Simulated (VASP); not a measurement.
# Gd: density of states by spin

Gd, cubic, space group Fm3̄m (No. 225), with a = 5.169 Å. An r²SCAN+U calculation with U = 5 eV on Gd f in VASP (11 × 11 × 11 k-points). The cell was relaxed with r²SCAN+U. Zero is the Fermi level. The minority spin is drawn to the left.

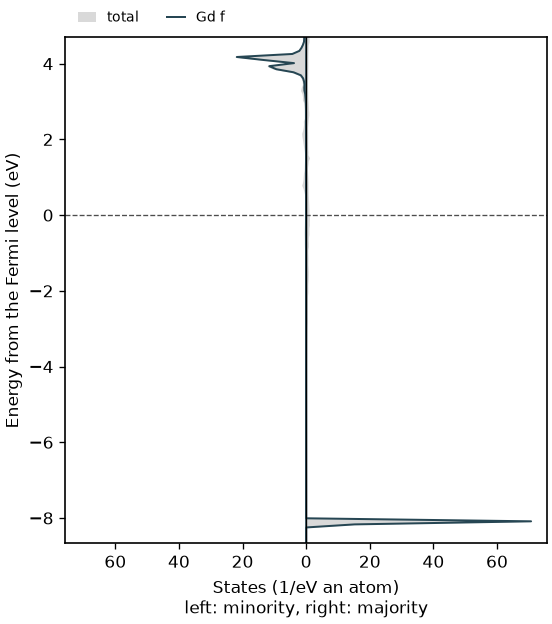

The two spins differ by 8.03 electrons an atom: a spin moment of 8.03 μB. Of the few simple magnetic orders tried, parallel moments have the lowest energy. That alone doesn't make Gd a ferromagnet, since spirals and orders with longer periods weren't among them. The curves by orbital count only what lies inside spheres round the atoms. This is not the usual form of Gd, which has the space group P6₃/mmc.

The run (VASP, SCF and DOS, r2SCAN+U, spin-polarised, Gd, 1 atom, k-mesh 11×11×11, cutoff 450 eV) took 3.7 min on 4 MPI ranks of AMD EPYC 7R43 (Zen 3), shared host.
